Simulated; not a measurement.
## C5H7F: single-point calculation

System: C5H7F.
Method: RKS BLYP-D4/def2-TZVPP.

The geometry comes from this level: PBE0-D4/def2-TZVP.

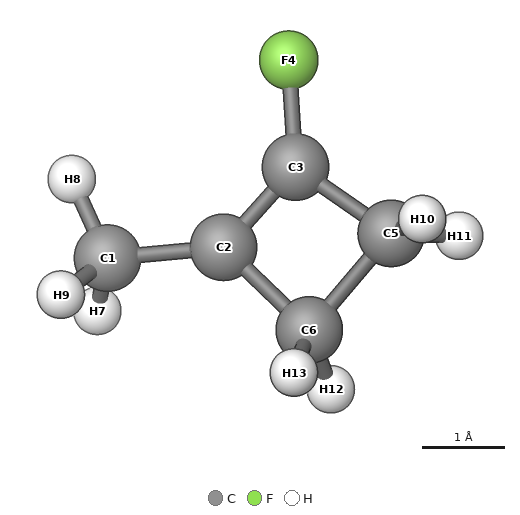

Fig. 1: The structure as given in the input (ball-and-stick view, seen at a tilt; atoms are numbered from 1 in the order of the input). Bond lengths as drawn: C–C 1.33 to 1.56 Å, C–F 1.33 Å and C–H 1.09 Å.

**Key numbers**

| quantity | value |
| --- | --- |
| outcome | converged |
| total energy | −8015.5338 eV |
| mean-field energy | −8014.9705 eV |
| dispersion energy | −0.5634 eV |
| SCF solution under orbital rotations | stable |
| HOMO | −5.40 eV |
| LUMO | 0.07 eV |
| hardware | 4 CPU threads, shared host |
| wall time | 1.4 s (CPU time 4.9 s) |
| peak memory | 0.38 GiB |

**The input**
```yaml
crystal:
  periodic: [false, false, false]
  atoms:
    - {symbol: C, position_ang: [-1.373204, -0.646375, 1.160635]}
    - {symbol: C, position_ang: [-0.364482, -0.167991, 0.193895]}
    - {symbol: C, position_ang: [-0.261881, -0.056167, -1.127386]}
    - {symbol: F, position_ang: [-1.086268, -0.354688, -2.126177]}
    - {symbol: C, position_ang: [1.105829, 0.527592, -1.187221]}
    - {symbol: C, position_ang: [1.026182, 0.413598, 0.367591]}
    - {symbol: H, position_ang: [-0.978786, -1.467599, 1.767477]}
    - {symbol: H, position_ang: [-2.270838, -0.999922, 0.650971]}
    - {symbol: H, position_ang: [-1.664286, 0.150155, 1.852747]}
    - {symbol: H, position_ang: [1.178203, 1.547980, -1.571375]}
    - {symbol: H, position_ang: [1.874300, -0.091956, -1.655848]}
    - {symbol: H, position_ang: [1.765850, -0.264146, 0.802512]}
    - {symbol: H, position_ang: [1.069782, 1.374818, 0.886982]}
basis:
  gaussian: {orbitals: def2-TZVPP}
hamiltonian: {xc: {name: BLYP}, dispersion: d4}
output: {orbitals: {seedname: orbitals}}
```

**Log**
```
Functional definition: BLYP
  name "BLYP"
  cite "Becke, Phys. Rev. A 38, 3098 (1988) doi:10.1103/PhysRevA.38.3098"
  cite "Lee, Yang & Parr, Phys. Rev. B 37, 785 (1988) doi:10.1103/PhysRevB.37.785"
  parameter beta = 0.0042
  parameter a = 0.04918
  parameter b = 0.132
  parameter c = 0.2533
  parameter d = 0.349
  exchange = b88_x(beta = beta)
  correlation = lyp_c(a = a, b = b, c = c, d = d)
1469 factors; their error is unknown
mean field evaluation 1: about -7996.5455 eV, gradient 8.8e1 eV
mean field evaluation 2: about -7953.8613 eV, gradient 1.5e2 eV
mean field evaluation 4: about -8014.0868 eV, gradient 2.1e1 eV
mean field evaluation 8: about -8015.0153 eV, gradient 1.6e-1 eV
mean field evaluation 16: about -8014.9701 eV, gradient 6.0e-4 eV
mean field -8014.97007276 eV, -294.5447174321 hartree, gradient 8.1e-5 eV, S^2 0.000000; 0 other end points of the search recorded, 0 dependent functions left out
reference -8014.97047876 eV, -294.5447323524 hartree; 23, 23 occupied and 261, 261 virtual orbitals, 1469 factors
Total energy: -8015.53384914 eV, -294.5654358318 hartree
```

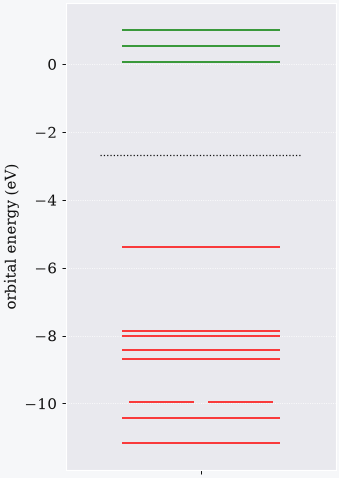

Fig. 2: Orbital energies near the frontier; the dotted line parts filled from empty levels, and levels within 0.02 eV of each other stand side by side. Highest filled −5.40 eV, lowest empty 0.07 eV, 5.47 eV apart.
